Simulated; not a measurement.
## The substitutional impurity Au_Zn in ZnO (P6_3mc) at charge −1

Aim: the structure, spin and electronic states of Au_Zn in ZnO (P6_3mc) with charge −1. The model is a cell of 72 host atoms with 1 Zn taken out and 1 Au put in.

Main program and level: unnamed code; plane-wave PAW DFT, r2SCAN; relaxation and single points of a defect supercell at fixed charge in a uniform background.

## 1. The structure

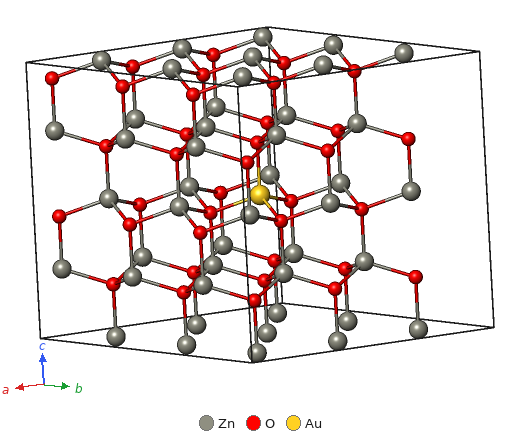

The cell as given, from a free direction (zinc grey, oxygen red, gold yellow). Some periodic images of atoms are drawn too.

The cell holds 72 atoms: 35 Zn, 36 O and 1 Au. Its edges and angles: a = 9.705 Å, b = 9.705 Å, c = 10.424 Å, α = 90.0°, β = 90.0°, γ = 120.0°. It derives from ZnO (space group P6_3mc). Nearest the centre at fractional (0.444, 0.556, 0.500): Au38 at 0.00 Å, O11 at 1.97 Å, O43 at 1.97 Å, O35 at 1.97 Å, O40 at 1.98 Å, Zn9 at 3.21 Å, Zn41 at 3.21 Å, Zn13 at 3.21 Å. The cell carries charge −1.

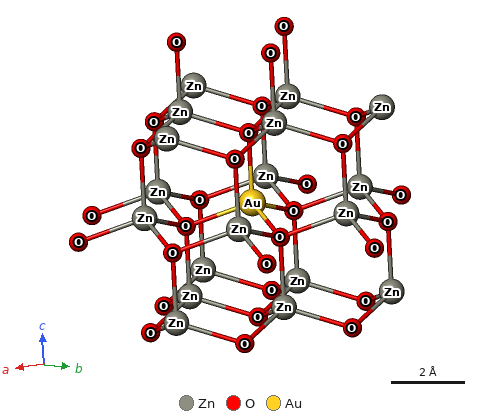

The atoms within 5 Å of the centre.

Known beforehand: the electronic dielectric constant, (5.30, 5.30, 5.34), and the static one, (10.07, 10.07, 10.93), from a response run on this crystal (DFPT, PBEsol) at that run's own cell.

The cell's shortest repeat is 9.7 Å.

## 2. Relaxation, r2SCAN

Each atom starts 0.05 Å or so off its site in a random direction: a symmetric start keeps its symmetry, and would miss off-centre moves and Jahn–Teller distortions. Forces are taken at one point at (¼, ¼, ¼). The cell holds 1 electron more than the neutral one, with a uniform background that keeps it neutral on the whole.

qm1.relax/input.yaml reads:

```yaml
crystal:
  lattice:
    - [9.70468648, 0.0, 0.0]
    - [-4.85234324, 8.40450503, 0.0]
    - [0.0, 0.0, 10.424417]
  atoms:
    - { symbol: Zn, position: [0.22222222, 0.11111111, 0.25020876] }
    - { symbol: Zn, position: [0.11111111, 0.22222222, 0.00020876] }
    - { symbol: O, position: [0.22222222, 0.11111111, 0.43994624] }
    - { symbol: O, position: [0.11111111, 0.22222222, 0.18994624] }
    - { symbol: Zn, position: [0.22222222, 0.11111111, 0.75020876] }
    - { symbol: Zn, position: [0.11111111, 0.22222222, 0.50020876] }
    - { symbol: O, position: [0.22222222, 0.11111111, 0.93994624] }
    - { symbol: O, position: [0.11111111, 0.22222222, 0.68994624] }
    - { symbol: Zn, position: [0.22222222, 0.44444444, 0.25020876] }
    - { symbol: Zn, position: [0.11111111, 0.55555556, 0.00020876] }
    - { symbol: O, position: [0.22222222, 0.44444444, 0.43994624] }
    - { symbol: O, position: [0.11111111, 0.55555556, 0.18994624] }
    - { symbol: Zn, position: [0.22222222, 0.44444444, 0.75020876] }
    - { symbol: Zn, position: [0.11111111, 0.55555556, 0.50020876] }
    - { symbol: O, position: [0.22222222, 0.44444444, 0.93994624] }
    - { symbol: O, position: [0.11111111, 0.55555556, 0.68994624] }
    - { symbol: Zn, position: [0.22222222, 0.77777778, 0.25020876] }
    - { symbol: Zn, position: [0.11111111, 0.88888889, 0.00020876] }
    - { symbol: O, position: [0.22222222, 0.77777778, 0.43994624] }
    - { symbol: O, position: [0.11111111, 0.88888889, 0.18994624] }
    - { symbol: Zn, position: [0.22222222, 0.77777778, 0.75020876] }
    - { symbol: Zn, position: [0.11111111, 0.88888889, 0.50020876] }
    - { symbol: O, position: [0.22222222, 0.77777778, 0.93994624] }
    - { symbol: O, position: [0.11111111, 0.88888889, 0.68994624] }
    - { symbol: Zn, position: [0.55555556, 0.11111111, 0.25020876] }
    - { symbol: Zn, position: [0.44444444, 0.22222222, 0.00020876] }
    - { symbol: O, position: [0.55555556, 0.11111111, 0.43994624] }
    - { symbol: O, position: [0.44444444, 0.22222222, 0.18994624] }
    - { symbol: Zn, position: [0.55555556, 0.11111111, 0.75020876] }
    - { symbol: Zn, position: [0.44444444, 0.22222222, 0.50020876] }
    - { symbol: O, position: [0.55555556, 0.11111111, 0.93994624] }
    - { symbol: O, position: [0.44444444, 0.22222222, 0.68994624] }
    - { symbol: Zn, position: [0.55555556, 0.44444444, 0.25020876] }
    - { symbol: Zn, position: [0.44444444, 0.55555556, 0.00020876] }
    - { symbol: O, position: [0.55555556, 0.44444444, 0.43994624] }
    - { symbol: O, position: [0.44444444, 0.55555556, 0.18994624] }
    - { symbol: Zn, position: [0.55555556, 0.44444444, 0.75020876] }
    - { symbol: Au, position: [0.44444444, 0.55555556, 0.50020876] }
    - { symbol: O, position: [0.55555556, 0.44444444, 0.93994624] }
    - { symbol: O, position: [0.44444444, 0.55555556, 0.68994624] }
    - { symbol: Zn, position: [0.55555556, 0.77777778, 0.25020876] }
    - { symbol: Zn, position: [0.44444444, 0.88888889, 0.00020876] }
    - { symbol: O, position: [0.55555556, 0.77777778, 0.43994624] }
    - { symbol: O, position: [0.44444444, 0.88888889, 0.18994624] }
    - { symbol: Zn, position: [0.55555556, 0.77777778, 0.75020876] }
    - { symbol: Zn, position: [0.44444444, 0.88888889, 0.50020876] }
    - { symbol: O, position: [0.55555556, 0.77777778, 0.93994624] }
    - { symbol: O, position: [0.44444444, 0.88888889, 0.68994624] }
    - { symbol: Zn, position: [0.88888889, 0.11111111, 0.25020876] }
    - { symbol: Zn, position: [0.77777778, 0.22222222, 0.00020876] }
    - { symbol: O, position: [0.88888889, 0.11111111, 0.43994624] }
    - { symbol: O, position: [0.77777778, 0.22222222, 0.18994624] }
    - { symbol: Zn, position: [0.88888889, 0.11111111, 0.75020876] }
    - { symbol: Zn, position: [0.77777778, 0.22222222, 0.50020876] }
    - { symbol: O, position: [0.88888889, 0.11111111, 0.93994624] }
    - { symbol: O, position: [0.77777778, 0.22222222, 0.68994624] }
    - { symbol: Zn, position: [0.88888889, 0.44444444, 0.25020876] }
    - { symbol: Zn, position: [0.77777778, 0.55555556, 0.00020876] }
    - { symbol: O, position: [0.88888889, 0.44444444, 0.43994624] }
    - { symbol: O, position: [0.77777778, 0.55555556, 0.18994624] }
    - { symbol: Zn, position: [0.88888889, 0.44444444, 0.75020876] }
    - { symbol: Zn, position: [0.77777778, 0.55555556, 0.50020876] }
    - { symbol: O, position: [0.88888889, 0.44444444, 0.93994624] }
    - { symbol: O, position: [0.77777778, 0.55555556, 0.68994624] }
    - { symbol: Zn, position: [0.88888889, 0.77777778, 0.25020876] }
    - { symbol: Zn, position: [0.77777778, 0.88888889, 0.00020876] }
    - { symbol: O, position: [0.88888889, 0.77777778, 0.43994624] }
    - { symbol: O, position: [0.77777778, 0.88888889, 0.18994624] }
    - { symbol: Zn, position: [0.88888889, 0.77777778, 0.75020876] }
    - { symbol: Zn, position: [0.77777778, 0.88888889, 0.50020876] }
    - { symbol: O, position: [0.88888889, 0.77777778, 0.93994624] }
    - { symbol: O, position: [0.77777778, 0.88888889, 0.68994624] }
  host:
    repeats: [3, 3, 2]
    atoms:
      - { symbol: Zn, position: [0.66666667, 0.33333333, 0.50041752] }
      - { symbol: Zn, position: [0.33333333, 0.66666667, 0.00041752] }
      - { symbol: O, position: [0.66666667, 0.33333333, 0.87989248] }
      - { symbol: O, position: [0.33333333, 0.66666667, 0.37989248] }
total_charge: -1
basis:
  ecutwfc: 500
  xc_grid: 2
hamiltonian:
  xc: r2scan
  pseudopotentials: { kind: paw, paw: { folder: soft_1 } }
kpoints:
  mp_grid: { grid: [1, 1, 1], shift: [0.25, 0.25, 0.25] }
scf:
  occupations: { method: fixed }
  max_iter: 100
output:
  forces: true
  charged_corrections:
    epsilon: [5.3, 5.3, 5.34]
    static_epsilon: [10.07, 10.07, 10.93]
    defect_position: [0.444444, 0.555556, 0.500209]
relax:
  f_tol: 0.02
  max_steps: 80
  random_displacement: { amplitude: 0.05, seed: 6268 }
checkpoint:
  write: "../qm1.relax.run"
  compress: false
  write_wavefunctions: true
  write_every: 100000
```

Launch:

```sh
$ dft run input.yaml --threads 4 --pin off --max-ram 15073MiB --backend cpu --events-out ev --progress --plain --runs-dir out
```

Numbers of over 12 decimals in the logs are rounded to 6 here.

The log of the run:

```text
[... repeated set-up lines and file paths are left out, and long positions are rounded to six places ...]
Engine: dft, aarch64-unknown-linux-gnu
Pseudopotentials: kind: paw
Pseudopotential: Zn, paw, valence charge 12, recommended cutoff 500 eV (meta_gga), soft_1/Zn.paw
Pseudopotential: O, paw, valence charge 6, recommended cutoff 500 eV (meta_gga), soft_1/O.paw
Pseudopotential: Au, paw, valence charge 19, recommended cutoff 500 eV (meta_gga), soft_1/Au.paw
Functional definition: r2SCAN
  parameter k0 = 0.174
  parameter k1 = 0.065
  parameter a1 = 4.9479
  exchange = r2scan_x(k0 = k0, k1 = k1, a1 = a1)
  correlation = r2scan_c
Crystal: 72 atoms, lattice volume = 850.248 Å³
Basis set: ecut = 500 eV, 21561 PW (Γ), exchange–correlation on 144×144×160 points (8 copies of the dense FFT grid, shifted against one another)
Bands: 400, of which v1, the nominal top of the filled ones, is band 328 counted from 1 (327 counted from 0)
Symmetry: 1 space group operations
k-points: 1
Non-local potential: Zn, projectors of the file, l = 0: 2, l = 1: 2, l = 2: 3, l = 3: 1
Non-local potential: O, projectors of the file, l = 0: 2, l = 1: 2, l = 2: 1
Non-local potential: Au, projectors of the file, l = 0: 3, l = 1: 2, l = 2: 2, l = 3: 1
PAW form: soft (Blöchl's): semilocal exchange-correlation on the pseudo side does not see the compensation charge
PAW frozen core: Zn, regenerated for the run's functional (the file was generated under x = pbe(κ = 0.804, μ = 0.219515), c = pbe(β = 0.066725))
PAW frozen core: O, regenerated for the run's functional (the file was generated under x = pbe(κ = 0.804, μ = 0.219515), c = pbe(β = 0.066725))
PAW frozen core: Au, regenerated for the run's functional (the file was generated under x = pbe(κ = 0.804, μ = 0.219515), c = pbe(β = 0.066725))
PAW one-centre angular grid: Zn, 590 points (default); XC on 160 Gauss nodes
PAW one-centre angular grid: O, 302 points (default); XC on 160 Gauss nodes
PAW one-centre angular grid: Au, 590 points (default); XC on 160 Gauss nodes
Initial density: superposition of atomic densities (chi_scale 0.1, normalization cell, long waves kept (reshape's long-wave potential 0.45 eV rms))
Initial wavefunctions: pseudopotential atomic-orbital guess
Functional: x = r2scan, c = r2scan; τ floored in thin density (d = 2e-4 eV/Å³)
SCF iter   1: F=—  HF=-150069.189608 eV  |F-HF|=—  |Δ(HF+E_count)|=         —  Δρ=1.54e-1  dr2=3.88e2  dr2_τ=9.63e0  ethr=3.10e-3  ⟨swp⟩=5.0  Hψ=1469  notcnv=0  defer=69
preconditioner: auto → Resta (q_TF=auto, 2.613 Å⁻¹)  ε∞=5.8  [insulator: Δε(μ)=0.032 eV  Ē_g=14.795 eV  n_scr=242 (ndim 8)  ℏωp=32.4 eV  f_vac=0.000  ε∞_Penn≈5.8]
SCF iter   2: F=—  HF=-150056.868764 eV  |F-HF|=—  |Δ(HF+E_count)|=    1.23e1  Δρ=6.96e-2  dr2=6.05e1  dr2_τ=1.59e1  ethr=3.10e-3  ⟨swp⟩=4.0  Hψ=1064  notcnv=0  defer=70
SCF iter   3: F=—  HF=-150045.324645 eV  |F-HF|=—  |Δ(HF+E_count)|=    1.15e1  Δρ=4.20e-2  dr2=2.43e1  dr2_τ=7.16e-1  ethr=3.10e-3  ⟨swp⟩=3.0  Hψ=776  notcnv=0  defer=68
SCF iter   4: F=—  HF=-150040.387033 eV  |F-HF|=—  |Δ(HF+E_count)|=    4.94e0  Δρ=2.84e-2  dr2=1.06e1  dr2_τ=6.56e-1  ethr=3.10e-3  ⟨swp⟩=3.0  Hψ=780  notcnv=0  defer=69
SCF iter   5: F=—  HF=-150039.760127 eV  |F-HF|=—  |Δ(HF+E_count)|=   6.27e-1  Δρ=7.66e-3  dr2=9.90e-1  dr2_τ=8.30e-2  ethr=1.61e-3  ⟨swp⟩=2.0  Hψ=767  notcnv=0  defer=70
SCF iter   6: F=—  HF=-150039.785590 eV  |F-HF|=—  |Δ(HF+E_count)|=   2.55e-2  Δρ=5.19e-3  dr2=5.38e-1  dr2_τ=1.46e-2  ethr=1.51e-4  ⟨swp⟩=2.0  Hψ=766  notcnv=0  defer=70
SCF iter   7: F=—  HF=-150039.753293 eV  |F-HF|=—  |Δ(HF+E_count)|=   3.23e-2  Δρ=3.20e-3  dr2=2.71e-1  dr2_τ=6.27e-3  ethr=8.20e-5  ⟨swp⟩=2.0  Hψ=656  notcnv=0  defer=70
SCF iter   8: F=—  HF=-150039.719232 eV  |F-HF|=—  |Δ(HF+E_count)|=   3.41e-2  Δρ=9.45e-4  dr2=1.57e-2  dr2_τ=3.34e-4  ethr=4.13e-5  ⟨swp⟩=2.0  Hψ=341  notcnv=0  defer=70
SCF iter   9: F=—  HF=-150039.717610 eV  |F-HF|=—  |Δ(HF+E_count)|=   1.62e-3  Δρ=4.57e-4  dr2=1.22e-3  dr2_τ=1.43e-4  ethr=2.40e-6  ⟨swp⟩=3.0  Hψ=622  notcnv=0  defer=70
SCF iter  10: F=—  HF=-150039.718198 eV  |F-HF|=—  |Δ(HF+E_count)|=   5.88e-4  Δρ=1.84e-4  dr2=2.78e-4  dr2_τ=2.53e-5  ethr=1.86e-7  ⟨swp⟩=2.0  Hψ=660  notcnv=0  defer=67
SCF iter  11: F=—  HF=-150039.718149 eV  |F-HF|=—  |Δ(HF+E_count)|=   4.89e-5  Δρ=7.20e-5  dr2=4.03e-5  dr2_τ=1.55e-6  ethr=4.24e-8  ⟨swp⟩=2.0  Hψ=630  notcnv=0  defer=67
SCF iter  12: F=-150039.718138 eV  HF=-150039.718143 eV  |F-HF|=4.73e-6  |Δ(HF+E_count)|=   6.22e-6  Δρ=3.13e-5  dr2=8.22e-6  dr2_τ=4.64e-7  ethr=1.52e-9  ⟨swp⟩=4.0  Hψ=1348  notcnv=0
SCF 1 converged in 12 iterations: F = -150039.718138 eV  dr2 = 8.22e-6
  greatest PAW one-centre occupation: 1.001 electrons in one spin orbital (limit 2), on the Au atom at site 37 (counted from 0), in its partial waves of l = 1
relax step   1: F+E_penalty+E_count = -150039.71813806 eV  Δ(F+E_penalty+E_count) = +0.000e0 eV  max|allowed force component| = 6.944e0 eV/Å  Δτ_max = 0.0000 Å  (12 SCF iters, dr2 threshold 1.00e-5 eV, accepted)
[...]
relax step   2: F+E_penalty+E_count = -150042.96996079 eV  Δ(F+E_penalty+E_count) = -3.252e0 eV  max|allowed force component| = 2.827e0 eV/Å  Δτ_max = 0.1956 Å  (7 SCF iters, dr2 threshold 1.00e-4 eV, accepted)
[...]
relax step   8: F+E_penalty+E_count = -150044.69195901 eV  Δ(F+E_penalty+E_count) = -1.341e-1 eV  max|allowed force component| = 2.431e-1 eV/Å  Δτ_max = 0.1714 Å  (7 SCF iters, dr2 threshold 1.00e-4 eV, accepted)
relax step   9: F+E_penalty+E_count = -150044.67220445 eV  Δ(F+E_penalty+E_count) = +1.975e-2 eV  max|allowed force component| = 8.351e-1 eV/Å  Δτ_max = 0.1387 Å  (7 SCF iters, dr2 threshold 1.14e-5 eV, rejected (line search))
relax step  10: F+E_penalty+E_count = -150044.71684701 eV  Δ(F+E_penalty+E_count) = -2.489e-2 eV  max|allowed force component| = 5.964e-2 eV/Å  Δτ_max = 0.0694 Å  (9 SCF iters, accepted)
relax step  11: F+E_penalty+E_count = -150044.71946635 eV  Δ(F+E_penalty+E_count) = -2.619e-3 eV  max|allowed force component| = 2.485e-2 eV/Å  Δτ_max = 0.0385 Å  (8 SCF iters, accepted)
[...]
relax step  12: F+E_penalty+E_count = -150044.71956513 eV  Δ(F+E_penalty+E_count) = -9.878e-5 eV  max|allowed force component| = 1.526e-2 eV/Å  Δτ_max = 0.0062 Å  (6 SCF iters, accepted)
NSCF: frozen V_eff on 1 k-points
the band table was solved once a step of the walk had ended and its energy, with any forces and stress, was formed, with the checks that follow a solve (1576 applications of the Hamiltonian). They found nothing against the state; [...]
iter 1 solved again at ethr=1.50e-11 eV; its pass at ethr=3.10e-3 eV (dr2=9.87e-8 eV) is discarded
SCF iter   1: F=—  HF=-150044.719565 eV  |F-HF|=—  |Δ(HF+E_count)|=         —  Δρ=3.75e-6  dr2=9.84e-8  dr2_τ=5.46e-9  ethr=1.50e-11  ⟨swp⟩=1.0  Hψ=1109  notcnv=0
SCF iter   2: F=-150044.719565 eV  HF=-150044.719565 eV  |F-HF|=3.49e-9  |Δ(HF+E_count)|=   2.31e-8  Δρ=1.45e-6  dr2=2.28e-8  dr2_τ=1.31e-9  ethr=1.50e-11  ⟨swp⟩=4.0  Hψ=1345  notcnv=0
SCF 13 converged in 2 iterations: F = -150044.719565 eV  dr2 = 2.28e-8
NSCF: frozen V_eff on 1 k-points
the band table was solved once a step of the walk had ended and its energy, with any forces and stress, was formed, with the checks that follow a solve (1129 applications of the Hamiltonian). They found nothing against the state; [...]
SCF converged after 2 iterations
Free energy (F): -150044.719565 eV
Harris-Foulkes:  -150044.719565 eV  (|F-HF|=3.49e-9)
Internal energy: -150044.719565 eV  (E = F + TS)
E sigma→0 (E₀):  -150044.719565 eV
Fermi energy:    7.708816 eV
--- Per-component energies (eV) ---
  E_band       = 529.648967
  E_kinetic    = 11795.906050
  E_local      = -80408.211397  (includes V_loc(G=0)·N_el)
  E_nonlocal   = 31093.301036
  E_hartree    = 30448.195844
  E_xc         = -5192.470081
  E_vxc        = -5742.231777  (∫ρ·V_xc dr)
  E_paw        = -82849.463438  (= ΣΔE_a)
  E_vpaw       = -17447.118651  (= ΣTr[D̂ρ^β])
  E_aug_tail   = 0.011515  (compensation charges beyond the density's cutoff)
  E_vtau       = 341.602244  (kinetic-family band-sum trace: ∫τ·v_τ [+ j·A + Jᵃ·Aᵃ] dr)
  E_ewald      = -54924.271174
  E_core_change = -7.717919  (= ΣΔE_core)
  E_smearing   = -0.000000  (= −TS)
  E_closure    = -0.000000  (closes the sum)
  E_deformation_potential = -14.356952  (in the stress; not in F)
  Σ components = -150044.719565   (vs F -150044.719565, Δ=0.00e0)
--- Forces (eV/Å), atoms counted from 1 ---
  atom   1  Zn     0.00000888     0.00217884     0.00212632
  atom   2  Zn    -0.00139056    -0.00266348    -0.00014226
  [... 6 atoms left out ...]
  atom   9  Zn    -0.00142887     0.00014305    -0.00104015
  [... 1 atom left out ...]
  atom  11  O      0.00235619     0.00085553    -0.00124128
  [... 1 atom left out ...]
  atom  13  Zn     0.00402690     0.00403151    -0.00072564
  [... 19 atoms left out ...]
  atom  33  Zn     0.00171367    -0.00000071    -0.00096319
  [... 1 atom left out ...]
  atom  35  O     -0.00226449     0.00176095    -0.00175442
  [... 2 atoms left out ...]
  atom  38  Au     0.00005859     0.00389754     0.00447127
  [... 1 atom left out ...]
  atom  40  O      0.00053907    -0.01525284     0.00451172
  atom  41  Zn     0.00037369     0.00465107     0.00071342
  [... 1 atom left out ...]
  atom  43  O      0.00101979    -0.00217867    -0.01462235
  [... 1 atom left out ...]
  atom  45  Zn    -0.00048026     0.00587376     0.00137618
  [... 27 atoms left out ...]
  max |Σ_I F_I| component: 1.29e-2 eV/Å
--- Charged-cell corrections in eV (Makov–Payne, q = -1.000 e, ε = [10.070, 10.070, 10.930]) ---
  F (periodic)     = -150044.719565  (uncorrected; the corrections below are reported, never added to it)
  E_corr1          = +0.209311  (monopole, q²α_M/2ε̄L, of the cell on which ε is isotropic)
  F Makov-Payne    = -150044.510254  (F + E_corr1; no measured alignment; for a localised charge, not one spread in a band: unchecked)
  no potential alignment in this run, which stands beside a crystal: run the host's input off dft write-host-input, and read the two finished runs by dft place-levels (neither reads a slab, a wire or a sheet, whose cell leaves a vacuum)
--- Band table (eV) ---
  k-point 0: bands = ["-98.2668", "-49.3321", "-48.9649", "-48.9499", [... 392 left out ...] "17.9224", "17.9518", "18.0486", "18.1259"]
--- Relaxed structure (12 steps of the walk, 11 accepted, 0 SCFs on fresh bases) ---
  F+E_penalty+E_count = -150044.71956513 eV   max|allowed force component| = 1.526e-2 eV/Å
  atoms:
    - { symbol: Zn, position: [0.221907, 0.109755, 0.251538] }
    - { symbol: Zn, position: [0.108915, 0.218822, 0.002249] }
    [... 6 atoms left out ...]
    - { symbol: Zn, position: [0.224966, 0.444126, 0.250737] }
    [... 1 atom left out ...]
    - { symbol: O, position: [0.204804, 0.434147, 0.432998] }
    [... 1 atom left out ...]
    - { symbol: Zn, position: [0.207912, 0.434258, 0.753321] }
    [... 19 atoms left out ...]
    - { symbol: Zn, position: [0.553285, 0.444144, 0.250535] }
    [... 1 atom left out ...]
    - { symbol: O, position: [0.561793, 0.434994, 0.433059] }
    [... 2 atoms left out ...]
    - { symbol: Au, position: [0.477366, 0.623456, 0.539513] }
    [... 1 atom left out ...]
    - { symbol: O, position: [0.434693, 0.536366, 0.726214] }
    - { symbol: Zn, position: [0.554568, 0.775029, 0.230226] }
    [... 1 atom left out ...]
    - { symbol: O, position: [0.572496, 0.811470, 0.412193] }
    [... 1 atom left out ...]
    - { symbol: Zn, position: [0.556190, 0.779125, 0.751941] }
    [... 27 atoms left out ...]
```

It took 7.3 min on 4 threads of Arm Neoverse V1, shared host; peak memory 2.9 GiB; 28 min of CPU time.

(Continued in part 2 of 2.)

[Logs are printed without paths, hosts, clocks, repeated set-up lines and the standing remarks that a program may print on its own settings, such as how far it seeks lower states.]

[Hosts, paths, dates, database ids (printed as entryN), source tags and the programs' standing remarks are cut or masked in the printed files.]

[A defect's name tells the site on which it was built; relaxed atoms can leave that site.]

[For some hosts the program warned that the k-mesh of the response run may be too coarse for force constants and the static dielectric constant; such warnings are not shown here.]
